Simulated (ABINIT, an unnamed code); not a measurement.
BaO (Fm-3m), treated twice.

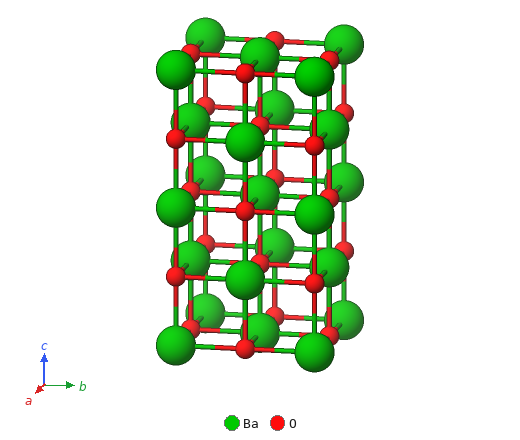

The structure (barium green, oxygen red). 1×1×2 conventional cells are drawn. Some periodic images of atoms are drawn too.

The database entry behind the starting cell differs from later determinations by our own check (about 0.7 % short), so it need not match the best structure at ambient conditions.

```
Ba O
1.0
     0.00000    2.75000    2.75000
     2.75000    0.00000    2.75000
     2.75000    2.75000    0.00000
Ba O
1 1
Direct
  0.00000 0.00000 0.00000
  0.50000 0.50000 0.50000
```

The cell and positions come from the Crystallography Open Database and are kept as given unless a step says otherwise. Spin-orbit coupling is left out unless a run names it.

The first (ABINIT, G0W0 on PBE, norm-conserving files, 6×6×6 mesh, 228 bands, screening to 247.6 eV, Godby-Needs plasmon pole) moved the gap on the mesh from 1.94 eV to 3.01 eV.

**Question.** What gap does the second give (unnamed code, G0W0 on PBE, PAW, 6×6×6 mesh, 228 bands, screening to 247.62 eV, contour deformation)?

3.19 eV, that is +0.17 eV from the first. The starting gaps already differ by +0.03 eV, and the corrections by +0.14 eV.

In the G0W0 run levels were corrected at 2 k points alone, so a gap called «on the mesh» is the least over those, and an edge elsewhere would be missed.

The many-body steps are scalar-relativistic: spin-orbit coupling is not in them.

Wall times in the study that this comes from, which may hold more runs than are used here (PBE, BaO, 2 atoms, k-mesh 6×6×6), on shared hosts:

| program | run | cutoff | bands | empty bands | screening cutoff | frequencies | hardware | wall time |
| --- | --- | --- | --- | --- | --- | --- | --- | --- |
| unnamed code | G0W0 | 420 eV | – | 220 | 247.6 eV | contour deformation | 8 threads of Intel Xeon Platinum 8488C (Sapphire Rapids) | 26 s |

Each time is that of one step. Some steps read the files of earlier runs, which need not all be listed here.

[Paths, hosts, dates, memory and timing lines, banners, echoed tables and standing remarks are left out of the program output.]

[Logs are printed without paths, hosts, clocks, repeated set-up lines and the standing remarks that a program may print on its own settings, such as how far it seeks lower states.]

[Runs of the session that timed out or met a known fault of the program may be left out.]

[Hosts, paths, dates, database ids (printed as entryN), source tags and the programs' standing remarks are cut or masked in the printed files.]

[G0W0 gaps are taken among the corrected bands and points alone; a level outside them can change the order at an edge.]

[Where the unnamed code stands beside ABINIT at settings called matched, ABINIT's density can come from a denser mesh and the files from another edition; pairs whose starting gaps differed by over 0.03 eV were left out, so agreement reads better than it is.]
